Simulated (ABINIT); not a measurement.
# A GW chain in ABINIT: In2S3 (R-3c), part 3 of 3

How does a plane-wave GW calculation on In2S3 (R-3c) run from the first input to the gap?

ABINIT 10.8.3; PBEsol and many-body steps on it, plane waves. Known limits of the many-body steps: not at the basis limit; mesh may overstate the screening; no spin-orbit coupling; coarse k mesh.

So far. Step 4 (Empty states on the mesh, 2×2×2 mesh, 203 bands): On this mesh the gap is 0.622 eV. The earlier step found 0.481 eV, so this mesh misses an edge. Step 5 (Screening, 2×2×2 mesh, 185 bands, screening to 87.1 eV): Local fields lower ε∞ by 5 %. On a Γ-centred mesh this coarse the value itself is usually too large, while a short band sum pulls it down.

### Step 6. Self-energy, 2×2×2 mesh, 185 bands, screening to 87.1 eV

The self-energy is evaluated for the states that the input lists, and the levels follow from it, in one-shot runs by the linearised quasiparticle equation.

This step: G0W0 on PBEsol, plane waves, norm-conserving pseudopotentials.

Contents of run.abi:

```
acell 3*1.0 Angstrom
rprim 
  3.280500000020 1.893997558088 5.856666666700
  -3.280500000020 1.893997558088 5.856666666700
  0.000000000000 -3.787995116177 5.856666666700
ntypat 2
znucl 49 16
natom 10
typat 1 1 1 1 2 2 2 2 2 2
xred 
  0.355000000000 0.355000000000 0.355000000000
  0.145000000000 0.145000000000 0.145000000000
  0.645000000000 0.645000000000 0.645000000000
  0.855000000000 0.855000000000 0.855000000000
  0.560000000000 0.940000000000 0.250000000000
  0.250000000000 0.560000000000 0.940000000000
  0.940000000000 0.250000000000 0.560000000000
  0.440000000000 0.060000000000 0.750000000000
  0.750000000000 0.440000000000 0.060000000000
  0.060000000000 0.750000000000 0.440000000000
pp_dirpath "pseudos"
pseudos "In.upf, S.upf"
ecut 33
ngkpt 2 2 2
nshiftk 1
shiftk 0 0 0
kptopt 1
chksymbreak 0
istwfk *1
occopt 1
irdwfk 1
optdriver 4
nband 185
gwcalctyp 0
ecutsigx 33
symsigma 1
nkptgw 2
kptgw 
  0.5000000000 0.0000000000 0.0000000000
  0.0000000000 0.0000000000 0.0000000000
bdgw 
  59 62
  59 62
ecuteps 3.2
irdscr 1
ppmodel 1
indata_prefix "in"
outdata_prefix "out"
tmpdata_prefix "tmp"
```

On the command line:

```bash
$ OMP_NUM_THREADS=1 mpirun -n 8 abinit run.abi > log
```

Numbers of over 12 decimals in the logs are rounded to 6 here.

Log:

```text
.Version 10.8.3 of ABINIT. v10.8.2 released Aug 2026.

 Symmetries : space group R-3 c (#167); Bravais hR (rhombohedral)
[... echo of the input left out ...]
== DATASET  1 ==================================================================
-   mpi_nproc: 8, omp_nthreads: 1 (-1 if OMP is not activated)

--- !DatasetInfo
iteration_state: {dtset: 1, }
dimensions: {natom: 10, nkpt: 4, mband: 185, nsppol: 1, nspinor: 1, nspden: 1, mpw: 13350, }
cutoff_energies: {ecut:  33.0, pawecutdg:  -1.0, }
electrons: {nelect:   1.20000000E+02, charge:   0.00000000E+00, occopt:   1.00000000E+00, tsmear:   1.00000000E-02, }

 SIGMA: Calculation of the GW corrections

 Based on a program developped by R.W. Godby, V. Olevano, G. Onida, and L. Reining.
 Incorporated in ABINIT by V. Olevano, G.-M. Rignanese, and M. Torrent.
.Using double precision arithmetic ; gwpc =  8

[... cell and pseudopotentials left out ...]
--------------------------------------------------------------------------------

 ==== K-mesh for the wavefunctions ====
 Number of points in the irreducible wedge :     4
[... list of points left out ...]
 Together with 12 symmetry operations and time-reversal symmetry
 yields     8 points in the full Brillouin Zone.

 ==== Q-mesh for screening function ====
 Number of points in the irreducible wedge :     4
[... list of points left out ...]
 Together with 12 symmetry operations and time-reversal symmetry
 yields     8 points in the full Brillouin Zone.

 vcoul_init : cutoff-mode = AUXILIARY_FUNCTION
 q-points for optical limit:   1
     1)      0.000010    0.000020    0.000030
 setmesh: FFT mesh size selected  =    72x   72x   72
          total number of points  =       373248

 Number of electrons calculated from density =  120.0000; Expected =  120.0000
 average of density, n =  0.081445
 r_s =    1.4311
 omega_plasma =   27.5288 [eV]

 === KS Band Gaps ===
  >>>> For spin  1
   Minimum direct gap =   0.6976 [eV], located at k-point      :   0.0000  0.0000  0.0000
   Fundamental gap    =   0.6219 [eV], Top of valence bands at :   0.5000  0.0000  0.0000
                                       Bottom of conduction at :   0.0000  0.0000  0.0000
 SIGMA fundamental parameters:
 PLASMON POLE MODEL  1
 number of plane-waves for SigmaX                13277
 number of plane-waves for SigmaC and W            405
 number of plane-waves for wavefunctions         13277
 number of bands                                   185
 number of independent spin polarizations            1
 number of spinorial components                      1
 number of k-points in IBZ                           4
 number of q-points in IBZ                           4
 number of symmetry operations                      12
 number of k-points in BZ                            8
 number of q-points in BZ                            8
 number of frequencies for dSigma/dE                 9
 frequency step for dSigma/dE [eV]                0.25
 number of omega for Sigma on real axis              0
 max omega for Sigma on real axis  [eV]           0.00
 zcut for avoiding poles [eV]                     0.10

 EPSILON^-1 parameters (SCR file):
 dimension of the eps^-1 matrix on file            405
 dimension of the eps^-1 matrix used               405
 number of plane-waves for wavefunctions         13277
 number of bands                                   185
 number of q-points in IBZ                           4
 number of frequencies                               2
 number of real frequencies                          1
 number of imag frequencies                          1

 matrix elements of self-energy operator (all in [eV])

 Perturbative Calculation

--- !SelfEnergy_ee
iteration_state: {dtset: 1, }
kpoint     : [   0.500,    0.000,    0.000, ]
spin       : 1
KS_gap     :    2.403
QP_gap     :    3.222
Delta_QP_KS:    0.819
data: !SigmaeeData |
     Band     E0 <VxcDFT>   SigX SigC(E0)      Z dSigC/dE  Sig(E)    E-E0       E
       59   4.609 -13.432 -15.824   2.540   0.774  -0.292 -13.318   0.114   4.723
       60   4.609 -13.432 -15.824   2.540   0.774  -0.292 -13.318   0.114   4.723
       61   7.012 -12.716  -8.745  -2.804   0.799  -0.251 -11.783   0.933   7.945
       62   7.012 -12.716  -8.745  -2.804   0.799  -0.251 -11.783   0.933   7.945

--- !SelfEnergy_ee
iteration_state: {dtset: 1, }
kpoint     : [   0.000,    0.000,    0.000, ]
spin       : 1
KS_gap     :    0.698
QP_gap     :    1.720
Delta_QP_KS:    1.023
data: !SigmaeeData |
     Band     E0 <VxcDFT>   SigX SigC(E0)      Z dSigC/dE  Sig(E)    E-E0       E
       59   4.533 -13.218 -15.668   2.582   0.773  -0.294 -13.116   0.102   4.636
       60   4.533 -13.218 -15.668   2.582   0.773  -0.294 -13.116   0.102   4.636
       61   5.231 -13.694  -9.497  -2.797   0.804  -0.244 -12.569   1.125   6.356
       62   6.999 -12.982  -9.267  -2.592   0.793  -0.261 -12.091   0.890   7.889

== END DATASET(S) ==============================================================
================================================================================

 -outvars: echo values of variables after computation  --------
           etotal      0.0000000000E+00
            nband         185
             nkpt           4
          spgroup         167
 [... the other variables as echoed above ...]

 Calculation completed.
```

Elapsed: 26 s, on 8 MPI ranks of Arm Neoverse N1, shared host; peak memory 3.5 GiB.

Numbers from this step:

```
G0W0 gap on the points computed              : 1.633 eV
starting gap on the mesh                     : 0.6218 eV
k of the valence top                         : 0.5, 0, 0
k of the conduction bottom                   : 0, 0, 0
Z at the valence top                         : 0.774
Z at the conduction bottom                   : 0.804
least direct G0W0 gap on the computed points : 1.720 eV
```

The gap on the mesh goes from 0.62 eV to 1.63 eV, a correction of +1.01 eV. The start differs from the 0.48 eV found before because the two sample other k points.

Limits: finite bands, cutoff and mesh; no spin-orbit coupling; coarse k mesh. v1 is the top filled band, c1 the lowest empty one. Levels before and after the correction, in eV, zero at the valence-band top of each column:

```tsv
	conduction bottom	valence top
Kohn-Sham	0.62	0.00
G0W0	1.63	0.00
```

```tsv
	level	energy (eV)
Kohn-Sham	(0.5 0 0) v2-v1	0.000
Kohn-Sham	(0.5 0 0) c1-c2	2.403
Kohn-Sham	Γ v2-v1	-0.076
Kohn-Sham	Γ c1	0.622
Kohn-Sham	Γ c2	2.390
G0W0	(0.5 0 0) v2-v1	0.000
G0W0	(0.5 0 0) c1-c2	3.222
G0W0	Γ v2-v1	-0.087
G0W0	Γ c1	1.633
G0W0	Γ c2	3.166
```

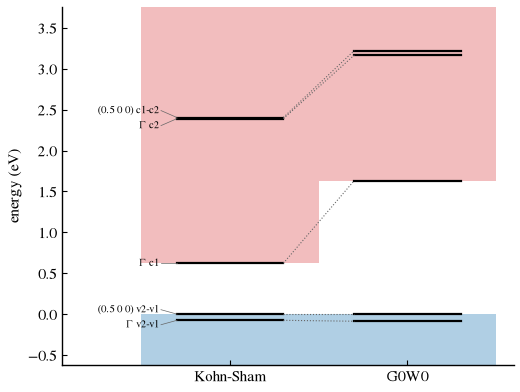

Levels before and after the correction. Shaded: valence and conduction bands.

### Step 7. Where the time went

Times are wall times on the hardware named with each run, good to a factor of about two.

```tsv
step	time	share	memory (GiB)
ground state	4 min	28 %	1.6
bands along the symmetry lines	3.1 min	21 %	1.1
empty states on the mesh	3.1 min	21 %	0.59
screening	4 min	27 %	6.4
self-energy	26 s	3 %	3.5
```

### Step 8. What came out

```json
{
  "PBEsol gap": "0.47 eV, indirect",
  "G0W0 gap on the mesh": "1.63 eV",
  "G0W0 gap over the zone (rigid shift)": "1.48 eV",
  "GW settings": "2×2×2 mesh, 185 bands, screening to 87.1 eV, Godby-Needs plasmon pole",
  "known limits": "not at the basis limit; mesh may overstate the screening; no spin-orbit coupling; coarse k mesh"
}
```

In words: G0W0 moves the gap on the mesh from 0.62 eV to 1.63 eV (+1.01 eV), with Z of 0.77 and 0.80 at the edges. The mesh misses the band edges by 0.15 eV in all; a rigid shift gives 1.48 eV for the zone. Local fields lower the RPA ε∞ on this mesh from 43.56 to 41.32; a Γ-centred mesh this coarse tends to raise both, most where the direct gap is narrow, while a short band sum lowers them. Only 2 of the mesh's irreducible points were corrected, so a valley elsewhere could overtake. Bands and cutoff are finite, so the gap is not at the basis limit. The miss can reach some tenths of an eV and take either sign; the mesh is an error of its own. In the G0W0 run levels were corrected at 2 k points alone, so a gap called «on the mesh» is the least over those, and an edge elsewhere would be missed. A denser mesh or path gives a starting gap of 0.47 eV: the GW mesh misses a band edge, so its gaps are not the fundamental one. The 2×2×2 mesh is coarse for this cell, which bears on the long-range parts of exchange and screening. The RPA ε∞ on this mesh reaches over 25; with a narrow direct gap a coarse mesh can overstate it, and the correction is then too small. The many-body steps are scalar-relativistic: spin-orbit coupling is not in them.

[Paths, hosts, dates, memory and timing lines, banners, echoed tables and standing remarks are left out of the program output.]

[Logs are printed without paths, hosts, clocks, repeated set-up lines and the standing remarks that a program may print on its own settings, such as how far it seeks lower states.]

[Runs of the session that timed out or met a known fault of the program may be left out.]

[Hosts, paths, dates, database ids (printed as entryN), source tags and the programs' standing remarks are cut or masked in the printed files.]

[G0W0 gaps are taken among the corrected bands and points alone; a level outside them can change the order at an edge.]

[Where the unnamed code stands beside ABINIT at settings called matched, ABINIT's density can come from a denser mesh and the files from another edition; pairs whose starting gaps differed by over 0.03 eV were left out, so agreement reads better than it is.]
